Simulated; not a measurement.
The crystal is SnSe2 (layers cut from the bulk crystal).

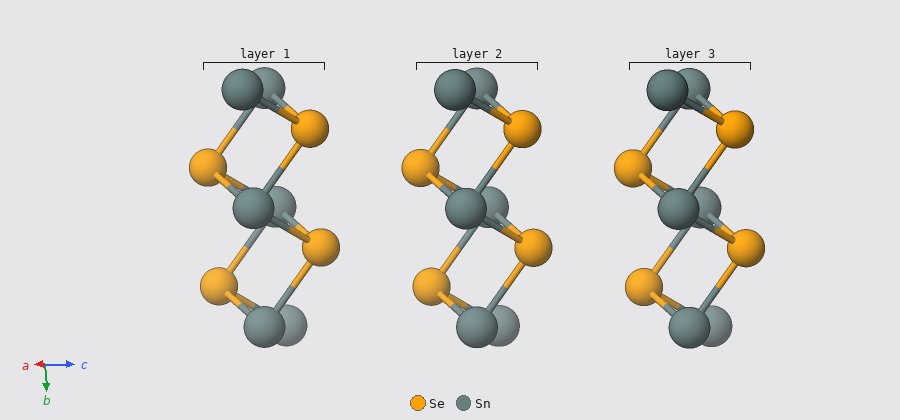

The structure (selenium orange, tin teal). 1×2×1 cells are drawn. Some periodic images of atoms are drawn too.

The cell holds 9 atoms: 6 Se and 3 Sn. Cell: a = 3.840 Å, b = 3.840 Å, c = 53.500 Å, α = 90.0°, β = 90.0°, γ = 120.0°. It derives from SnSe2. Regions: layer 1, 3 atoms (2 Se and 1 Sn); layer 2, 3 atoms (2 Se and 1 Sn); layer 3, 3 atoms (2 Se and 1 Sn). Vacuum lies along c.

```xyz
9
Lattice="3.8398 0.0000 0.0000 -1.9199 3.3254 0.0000 0.0000 0.0000 53.5000" Properties=species:S:1:pos:R:3
Se    0.0000    2.2169   19.1639
Sn    0.0000    0.0000   20.7573
Se    1.9199    1.1085   22.3508
Se    0.0000    2.2169   25.1583
Sn    0.0000    0.0000   26.7500
Se    1.9199    1.1085   28.3417
Se    0.0000    2.2169   31.1492
Sn    0.0000    0.0000   32.7427
Se    1.9199    1.1085   34.3361
```

The structure was relaxed with PBE-D3(BJ). At the settings of the band run the largest force is still 0.10 eV/Å. The runs that relaxed it are not among those shown.

Gaps computed with an electronic-structure code without a self-energy: PBE 0.64 eV, PBE+SOC 0.63 eV and HSE06 1.27 eV.

Question: Estimate the G0W0@PBE gap with 6×6×1 mesh, 812 empty bands, screening to 65 eV, PAW set soft_1 files.

About 1.19 eV: on its mesh the run moves the gap from 0.69 eV by +0.54 eV, and the mesh misses the edges by 0.04 eV. Among the scalar-relativistic levels given, HSE06 is nearest (+0.08 eV). Bands and cutoff are finite, so the gap is not at the basis limit. The miss can reach some tenths of an eV and take either sign; the mesh is an error of its own. The mesh in the plane is coarse for a sheet; gap and any exciton binding can still move on denser ones. The many-body steps are scalar-relativistic: spin-orbit coupling is not in them.

Wall times in the study that this comes from, which may hold more runs than are used here (SnSe2, 9 atoms, k-mesh 6×6×1, cutoff 420 eV), all on 1 × NVIDIA H100 80GB HBM3 (shared by up to 6 runs) with 2 threads of AMD EPYC 7R13 (Zen 3), shared host:

| run | level | empty bands | screening cutoff | frequencies | wall time |
| --- | --- | --- | --- | --- | --- |
| SCF and bands | PBE | – | – | – | 12 s |
| G0W0 | PBE | 812 | 65 eV | contour deformation | 1.9 min |
| SCF and bands | HSE06 | – | – | – | 2 min |
| SCF and bands | PBE, spin-orbit | – | – | – | 15 s |

[Paths, hosts, dates, memory and timing lines, banners, echoed tables and standing remarks are left out of the program output.]

[Logs are printed without paths, hosts, clocks, repeated set-up lines and the standing remarks that a program may print on its own settings, such as how far it seeks lower states.]

[Runs of the session that timed out or met a known fault of the program may be left out.]

[Cells called generated may have been cut or substituted from an entry of the Crystallography Open Database or the Materials Project.]

[Hosts, paths, dates, database ids (printed as entryN), source tags and the programs' standing remarks are cut or masked in the printed files.]
